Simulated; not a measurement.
# Monolayer T-ZrS2, strain -3 %: surface electronic structure, part 2 of 2

How far below the vacuum do the levels of monolayer T-ZrS2, strain -3 % lie, and where along the normal do they sit?

DFT, PBEsol, plane-wave PAW, scalar-relativistic; PAW set soft_1.

So far: The structure; Relaxing the atoms.

### 3. Layer-resolved bands, DOS and potential

The main run: bands along the zone's path, the projected DOS and the planar potential.

The input, input.yaml:

```yaml
crystal:
  lattice:
    - [3.5210990696, -3.0e-10, 0.0]
    - [-1.7605495346, 3.0493612437, 0.0]
    - [0.0, 0.0, 17.91564]
  atoms:
    - { symbol: S, position: [0.3333333333, 0.6666666667, 0.5834184958] }
    - { symbol: Zr, position: [0.0, 0.0, 0.5] }
    - { symbol: S, position: [0.6666666667, 0.3333333333, 0.4165815042] }
kpoints:
  mp_grid: { grid: [12, 12, 1] }
scf:
  occupations: { method: fermi_dirac, width: 0.02 }
  n_extra_bands: 8
hamiltonian:
  xc: pbesol
  pseudopotentials: { kind: paw, paw: { folder: soft_1 }, xc_functional: pbe }
output:
  forces: true
  write_potential: true
  volumetric_format: []
  dos:
    projected: true
    de: 0.05
    e_range: [-30, 12]
    method: { smearing: { sigma: 0.12, scheme: gaussian } }
  eigenstates:
    kpoints:
      - [0.33333333, 0.33333333, 0.0]
      - [0.31666667, 0.31666667, 0.0]
      - [0.3, 0.3, 0.0]
      - [0.28333333, 0.28333333, 0.0]
      - [0.26666667, 0.26666667, 0.0]
      - [0.25, 0.25, 0.0]
      # [... 40 more points ...]
      - [0.36666667, 0.26666667, 0.0]
      - [0.35, 0.3, 0.0]
    e_range: [-8.0, 6.0]
    unfold:
      supercell_matrix: [[1, 0, 0], [0, 1, 0], [0, 0, 1]]
      layers:
        axis: 3
        edges: [0.193313, 0.437436, 0.46651, 0.53349, 0.562564, 0.806687]
```

The run is started by

```bash
$ dft run input.yaml --threads 4 --pin off --max-ram 11264MiB --backend cpu --events-out ev --progress --plain --runs-dir out
```

Numbers of over 12 decimals in the logs are rounded to 6 here.

The program printed:

```text
[...]
Crystal: 3 atoms, lattice volume = 192.362 Å³
Basis set: ecut = 420 eV, 3749 PW (Γ), exchange–correlation on 48×48×240 points (8 copies of the dense FFT grid, shifted against one another)
Bands: 20, of which v1, the nominal top of the filled ones, is band 12 counted from 1 (11 counted from 0)
Symmetry: 12 space group operations
[...]
k-points: 19 of 144
[...]
SCF iter   1: F=—  HF=-5903.832450 eV  |F-HF|=—  |Δ(HF+E_count)|=         —  Δρ=2.79e-2  dr2=2.30e0  ethr=3.10e-3  ⟨swp⟩=10.3  Hψ=2968  notcnv=0
[...]
SCF iter   9: F=-5903.067083 eV  HF=-5903.067083 eV  |F-HF|=1.27e-9  |Δ(HF+E_count)|=   2.15e-9  Δρ=1.17e-6  dr2=2.16e-9  ethr=1.65e-10  ⟨swp⟩=9.7  Hψ=2465  notcnv=0
SCF 1 converged in 9 iterations: F = -5903.067083 eV  dr2 = 2.16e-9
[...]
NSCF: frozen V_eff on 48 k-points
SCF converged after 9 iterations
Free energy (F): -5903.067083 eV
[...]
Internal energy: -5903.067083 eV  (E = F + TS)
E sigma→0 (E₀):  -5903.067083 eV
Fermi energy:    -1.170272 eV
[...]
--- Forces (eV/Å), atoms counted from 1 ---
  atom   1  S      0.00000000    -0.00000000     0.07704790
  atom   2  Zr     0.00000000     0.00000000     0.00000000
  atom   3  S     -0.00000000     0.00000000    -0.07704790
  max |Σ_I F_I| component: 0.00e0 eV/Å
--- Band table (eV; the first three rows and the last of 19) ---
  k-point 0: bands = [... 8 lower, -4.1776, -2.7777, -1.4842, -1.4842, 0.0856, 0.0856, 0.7135, 3.6878, ... 4 higher]
  k-point 1: bands = [... 8 lower, -4.1321, -2.5417, -2.0433, -1.7299, 0.1380, 0.3777, 0.8476, 3.3171, ... 4 higher]
  k-point 2: bands = [... 8 lower, -4.0287, -3.1119, -2.2492, -2.1406, -0.0272, 0.9157, 1.1971, 2.9541, ... 4 higher]
  k-point 18: bands = [... 8 lower, -4.9640, -3.6789, -3.6789, -3.3992, 1.0989, 1.5712, 1.5712, 3.9934, ... 4 higher]
```

Wall time 2.6 s (4 threads of Intel Xeon Platinum 8375C at 2.90GHz (Ice Lake), shared host); peak memory 0.52 GiB.

In the SCF lines HF is the Harris–Foulkes energy and dr2 the Hartree energy of the density residual, in eV; the loop may stop once dr2 is under the threshold and the program's other checks hold. Hψ counts applications of the Hamiltonian.

This step gave:

```
free energy                                                         : -5903.0671 eV
Fermi energy                                                        : -1.170 eV
gap on the k-mesh                                                   : 0.6374 eV
zero of energy                                                      : valence-band maximum
share of occupied states in no projected shell                      : 0.0064 of the occupied states in the window
ionisation potential, upper face                                    : 6.128 eV
upper vacuum level less the lowest empty level (Kohn–Sham affinity) : 5.490 eV
ionisation potential, lower face                                    : 6.128 eV
```

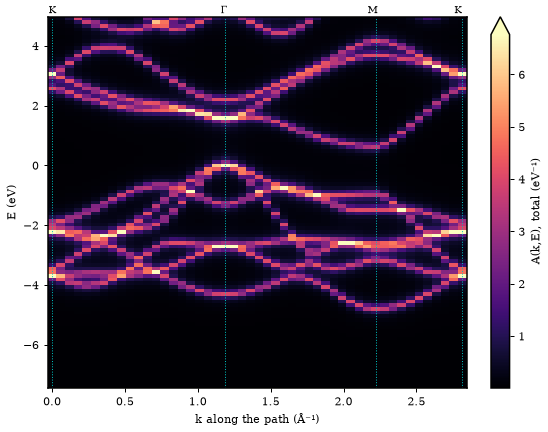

A(k,E), total over k along the path and E. Zero: valence-band maximum.

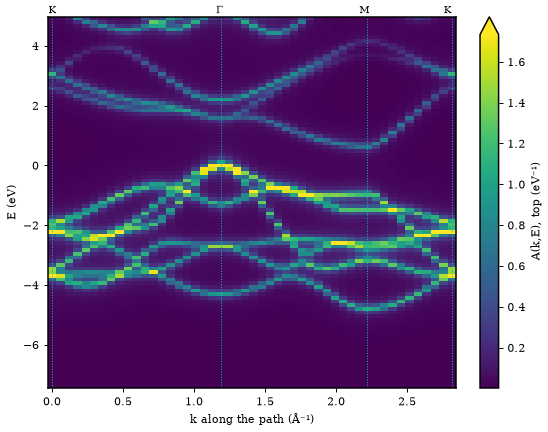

A(k,E), top over k along the path and E. Zero: valence-band maximum.

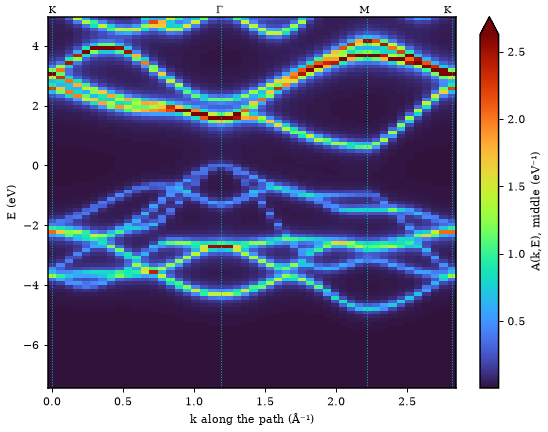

A(k,E), middle over k along the path and E. Zero: valence-band maximum.

Peaks of A(k,E) at the labelled points: for each region the eleven nearest the zero at most, each over 6 % of that point's highest, and the highest may be left out; weight and spread sum the levels within three half widths or 0.3 eV, so near peaks share levels. Peaks of the spectral function, the first 40 of 60 rows:

```csv
point,weight on,E (eV),A (1/eV),weight near the peak,rms spread of levels (eV)
K,total,-3.67,8.503,3,0.092
K,total,-3.49,5.203,3,0.092
K,total,-2.19,8.226,3,0.132
K,total,-1.93,4.583,3,0.132
K,total,2.57,4.153,1,0
K,total,3.05,8.08,2,0
K,top,-3.67,2.425,0.905,0.095
K,top,-3.49,1.709,0.905,0.095
K,top,-2.19,2.224,0.923,0.138
K,top,-1.93,1.712,0.923,0.138
K,top,2.59,0.341,0.078,0
K,top,3.05,1.145,0.285,0
K,middle,-3.67,1.418,0.428,0.077
K,middle,-2.19,2.268,0.622,0.077
K,middle,2.57,2.241,0.541,0
K,middle,3.05,4.318,1.069,0
Γ,total,-4.31,4.006,1,0
Γ,total,-2.69,7.928,2,0
Γ,total,-1.29,4.015,1,0
Γ,total,-0.01,7.965,2,0
Γ,total,1.57,8.036,2,0
Γ,total,2.19,4.126,1,0
Γ,top,-4.31,0.941,0.235,0
Γ,top,-2.69,1.55,0.39,0
Γ,top,-1.29,1.171,0.292,0
Γ,top,-0.01,2.975,0.75,0
Γ,top,1.57,0.648,0.157,0
Γ,top,2.19,0.933,0.23,0
Γ,middle,-4.31,1.482,0.371,0
Γ,middle,-2.69,2.698,0.682,0
Γ,middle,-1.29,0.572,0.141,0
Γ,middle,-0.01,0.352,0.084,0
Γ,middle,1.57,4.348,1.09,0
Γ,middle,2.19,1.109,0.261,0
M,total,-4.79,3.989,1,0
M,total,-3.17,4.242,1,0
M,total,-2.77,5.09,2,0.075
M,total,-2.63,4.993,2,0.075
M,total,-1.49,4.075,1,0
M,total,-0.95,4.065,1,0
```

The DOS has structure finer than the step of the table below, so its rows give means over 2.5 eV, whole bins alone (the curve runs from -28.8 to 5.89 eV). Peaks (eV: height): total -26.71: 17.2, -11.61: 6.10, -2.61: 7.55, -1.41: 4.65; S 3p -3.41: 3.26, -2.61: 4.90, -1.41: 4.09, 5.09: 0.987; S 3s -11.61: 5.09; Zr 4d -2.61: 2.32, 3.09: 2.16, 3.59: 2.76, 3.89: 2.68; Zr 5s -12.61: 0.261, -12.31: 0.283, -12.01: 0.307, -4.01: 0.143.

* holds the states left over by the projection beside any projected weight of its own. DOS against E, zero at the valence-band maximum; means over each step; values in states/eV/cell:

```csv
E (eV),total,S 3p,S 3s,Zr 4d,Zr 5s,Zr 5p*,Zr 4p
-27.5,2.40,0.0396,0.0140,0.00468,0.00474,0,2.34
-25.0,4.3e-5,0,0,0,0,0,4.3e-5
-22.5,0,0,0,0,0,0,0
-20.0,0,0,0,0,0,0,0
-17.5,0,0,0,0,0,0,0
-15.0,0,0,0,0,0,0,0
-12.5,1.53,0.0143,1.20,0.161,0.125,0.0223,0
-10.0,0.0722,5.8e-4,0.0665,0.00245,8.5e-4,0.00181,0
-7.5,0,0,0,0,0,0,0
-5.0,0.678,0.425,0.0181,0.180,0.0463,0.00921,0
-2.5,3.35,2.43,0.0750,0.728,0.0420,0.0682,0
0.0,1.04,0.758,0.0105,0.238,0.00453,0.0246,0
2.5,1.78,0.378,0.00574,1.32,0.0145,0.0635,0
```

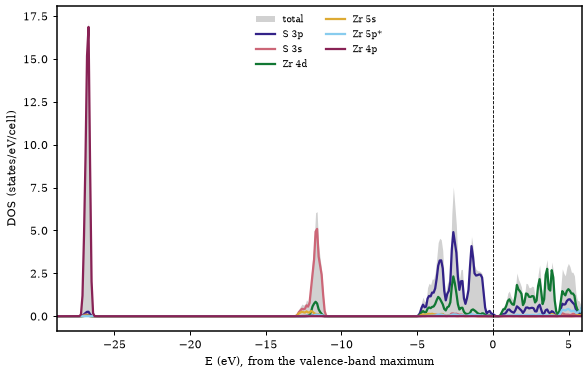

DOS against E.

Sums over each group's atoms; a table of it gives point samples, which can step over narrow peaks. Table of DOS of the group by E, zero at the valence-band maximum; values in states/eV:

```csv
E (eV),layer 1: S 3p,layer 3: S 3p,layer 2: Zr 4d,layer 1: S 3s,layer 3: S 3s,layer 2: Zr 5s,layer 2: Zr 4p
-15.0,0,0,0,0,0,0,0
-12.5,0.00565,0.00565,0.00342,0.227,0.227,0.247,0
-10.0,0,0,0,0,0,0,0
-7.5,0,0,0,0,0,0,0
-5.0,0.0116,0.0116,0.0106,1.0e-4,1.0e-4,0.00418,0
-2.5,2.06,2.06,1.79,0.0696,0.0696,0.0290,0
0.0,0.0643,0.0643,0.00548,0,0,0,0
2.5,0.235,0.235,1.14,7.8e-4,7.8e-4,0.00423,0
5.0,0.472,0.472,1.49,0.0411,0.0411,0.00612,0
```

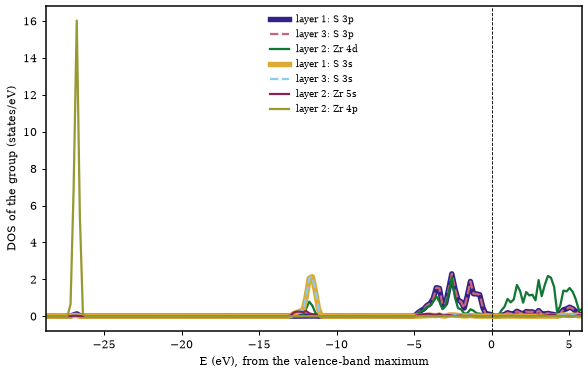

DOS of the group against E.

Simulated valence spectra by photon energy, shown to 13 eV, since a deeper line would dwarf them at some energies; the 100 % can be that line's tail at the edge; this run's widths, added to any smearing of the DOS itself: Gaussian 0.45 eV, Lorentzian 0.1 eV plus 0.05 an eV of depth. Table of intensity by binding energy, zero at the valence-band maximum; values in % of the maximum within 13 eV:

```csv
binding energy (eV),21.2 eV,60 eV,1486.7 eV,2150 eV,8047.8 eV
0,4.22,7.18,3.98,3.08,1.27
2,47.2,59.6,38.7,29.8,12.0
4,46.2,47.3,35.9,28.1,12.7
6,1.32,1.80,1.91,1.70,1.25
8,0.380,1.33,2.04,2.01,1.87
10,0.185,4.56,7.33,7.35,7.32
12,-,49.7,78.9,79.0,79.6
```

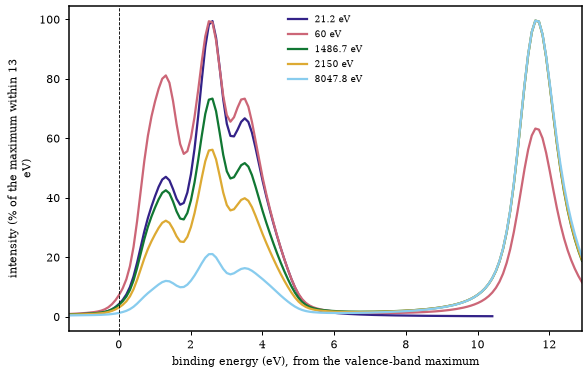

Intensity against binding energy.

Maxima picked by a test of local sharpness, so broad peaks and shoulders can be missing; peaks within 0.45 eV of a curve's cut are left out. Valence peaks, by row:

```csv
photon energy (eV),binding energy (eV),height (% of the maximum within 13 eV),main shell,its share (%)
21.2,3.536,66.72,Zr 4d,60.01
21.2,2.586,100,Zr 4d,64.04
21.2,1.286,47.06,S 3p,67.2
60,26.79,42.79,Zr 4p,95.9
60,11.64,63.52,S 3s,95.4
60,3.486,73.62,S 3p,89.59
60,2.536,100,S 3p,88.38
60,1.286,81.25,S 3p,95.65
1487,26.79,262.8,Zr 4p,99.46
1487,11.64,100,S 3s,90.6
1487,3.486,51.7,S 3p,52.65
1487,2.586,73.86,S 3p,49.24
1487,1.286,42.52,S 3p,75.43
2150,26.79,280.9,Zr 4p,99.54
2150,11.64,100,S 3s,92.2
2150,3.486,39.87,S 3p,50.3
2150,2.586,56.54,S 3p,47.39
2150,1.336,32.3,S 3p,72.87
8048,26.79,271.5,Zr 4p,99.62
8048,11.64,100,S 3s,94.93
8048,3.536,16.33,S 3p,37.51
8048,2.586,21.21,S 3p,38.96
8048,1.336,12.08,S 3p,60.1
```

From the valence-band maximum. Planar mean, electrostatic potential against z:

```csv
z (Å),"planar mean, electrostatic potential (eV)"
0,6.13
2,6.13
4,6.13
6,5.73
8,-6.20
10,-6.31
12,5.82
14,6.13
16,6.13
```

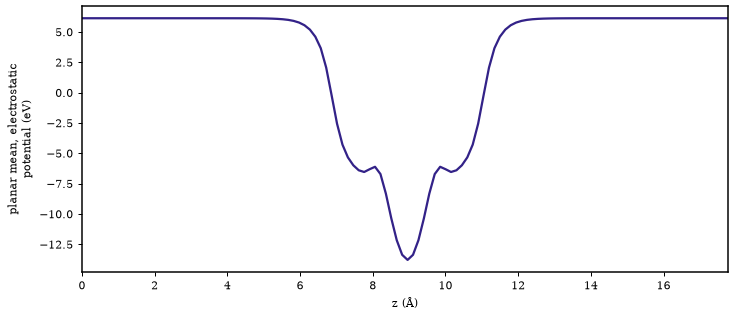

Planar mean, electrostatic potential against z.

The intensity has structure finer than the step of the table below, so its rows give means over 2.5 eV, whole bins alone (the curve runs from -28.8 to 1.39 eV). Peaks (eV: height): S K-beta -2.51: 99.7, -1.31: 88.5; S K-beta, E along x -2.51: 95.2; S K-beta, E along y -2.51: 95.2; S K-beta, E along z -2.51: 109, -1.31: 97.7; S L2,3 -11.61: 99.6.

Shapes are the site's partial DOS without matrix elements, which overweights lines from ligand s bands. Table of intensity by emission energy less the core level's binding energy, zero at the valence-band maximum; means over each step; values in % of the unpolarised maximum:

```csv
emission energy less the core level's binding energy (eV),S K-beta,"S K-beta, E along x","S K-beta, E along y","S K-beta, E along z","S L2,3",Zr L-beta2
-27.5,0.920,0.903,0.903,0.956,0.462,0.622
-25.0,0.480,0.494,0.494,0.453,0.222,0.570
-22.5,0.179,0.180,0.180,0.177,0.154,0.559
-20.0,0.171,0.171,0.171,0.170,0.237,0.773
-17.5,0.214,0.214,0.214,0.215,0.488,1.29
-15.0,0.321,0.316,0.316,0.331,1.75,3.13
-12.5,0.828,0.757,0.757,0.970,42.0,14.6
-10.0,0.959,0.948,0.948,0.980,12.4,9.91
-7.5,2.15,2.24,2.24,1.97,0.970,7.84
-5.0,23.1,25.1,25.1,19.1,1.20,38.5
-2.5,84.2,83.0,83.0,86.6,3.54,82.8
0.0,31.1,29.6,29.6,34.1,0.460,21.7
```

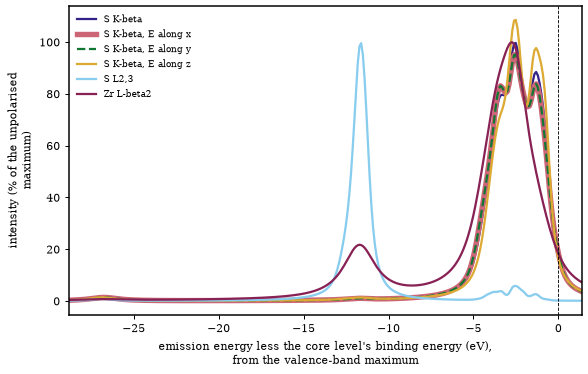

Intensity against emission energy less the core level's binding energy.

The spectra weight each projected shell by its atomic cross section (Dirac–Hartree–Slater) and angular factor, for unpolarised light with the analyser at 54.7° from the beam. Broadening, on top of any smearing of the DOS itself: a Gaussian of 0.45 eV and a Lorentzian of 0.1 eV plus 0.05 times the binding energy (full widths), Fermi edge at 77 K. Each atom is damped by exp[−depth/(λ cos θ)], θ = 75° from the normal, λ from the universal curve. Curves are cut 10 eV under the photon energy, above any shell that the free atom's threshold puts out of reach, or at the lower edge of the window: 10.5 eV at 21.2 eV, 28.8 eV at 60 eV, 28.8 eV at 1486.7 eV, 28.8 eV at 2150 eV and 28.8 eV at 8047.8 eV. A star in tables and legends marks shells that hold the states left over by the projection (0.6 % of the filled ones), a stand-in for orbitals that the files don't project on. Dipole terms alone, which is rough above 3 keV; no background, satellites or final-state effects.

Share of each shell in the spectrum's area (%), by photon energy:

```csv
shell,21.2 eV,60 eV,1486.7 eV,2150 eV,8047.8 eV
S 3s,0.0,22.2,17.2,17.6,20.4
S 3p,45.3,54.7,11.7,8.6,3.0
Zr 5s,0.0,0.3,0.6,0.7,1.7
Zr 4p,0.0,18.9,62.5,67.0,73.1
Zr 4d,54.5,3.9,7.9,5.9,1.7
```

Regions along c: top from 10.1 to 14.5 Å, middle from 8.4 to 9.6 Å.

States with weight above 0.08 nearest the zero at K of the zone, within the window kept, -4.8 to 4.9 eV (levels that the program groups as degenerate share a row):

```csv
E (eV),"weight, total","weight, top","weight, middle"
-3.68,2.00,0.56,0.35
-3.48,1.00,0.34,0.08
-2.19,2.00,0.53,0.57
-1.92,1.00,0.39,0.05
2.58,1.00,0.08,0.54
3.06,2.00,0.28,1.07
```

States with weight above 0.08 nearest the zero at Γ of the zone, within the window kept, -4.8 to 4.9 eV (levels that the program groups as degenerate share a row):

```csv
E (eV),"weight, total","weight, top","weight, middle"
-4.31,1.00,0.23,0.37
-2.69,2.00,0.39,0.68
-1.29,1.00,0.29,0.14
0.00,2.00,0.75,0.08
1.57,2.00,0.16,1.09
2.20,1.00,0.23,0.26
```

States with weight above 0.08 nearest the zero at M of the zone, within the window kept, -4.8 to 4.9 eV (levels that the program groups as degenerate share a row):

```csv
E (eV),"weight, total","weight, top","weight, middle"
-4.79,1.00,0.28,0.20
-3.16,1.00,0.35,0.11
-2.77,1.00,0.27,0.29
-2.62,1.00,0.26,0.18
-1.48,1.00,0.30,0.20
-0.95,1.00,0.35,0.09
0.64,1.00,0.20,0.33
3.69,1.00,0.01,0.82
4.15,1.00,0.05,0.64
```

The largest force component on a free atom is 0.077 eV/Å. The relaxation held a dispersion term that this run leaves out, so the two needn't agree; the term doesn't enter the levels.

### 4. What came out

```json
{"ionisation potential": "6.13 eV", "electron affinity (Kohn–Sham)": "5.49 eV"}
```

The valence top of monolayer T-ZrS2, strain -3 % lies 6.13 eV below the vacuum and the lowest empty level 5.49 eV. The gap on the path is indirect, from Γ to M. At 21.2 eV the valence spectrum has its highest listed peaks within 10.1 eV at 1.3 eV (S 3p), 2.6 eV (Zr 4d) and 3.5 eV (Zr 4d). At 1486.7 eV the valence spectrum has its highest listed peaks within 13 eV at 1.3 eV (S 3p), 2.6 eV (mixed, S 3p leading), 3.5 eV (S 3p) and 11.6 eV (S 3s), and the deeper Zr 4p line at 26.8 eV is higher still (without the spin–orbit splitting that a measurement shows). The shell named is the one with most of the intensity, cross sections included, not always the one with most states there. The strain counts from the parent's lattice, not from this functional's own. The affinity uses the Kohn–Sham gap, which is too small, so the true affinity is lower and the true ionisation potential usually higher.

[Logs are printed without paths, hosts, clocks, repeated set-up lines and the standing remarks that a program may print on its own settings, such as how far it seeks lower states.]

[Hosts, paths, dates, database ids (printed as entryN), source tags and the programs' standing remarks are cut or masked in the printed files.]

[Maps of the electrostatic potential energy from the program leave out the sawtooth potential of an applied field or a dipole correction, so their vacuum need not be flat; work functions include it.]
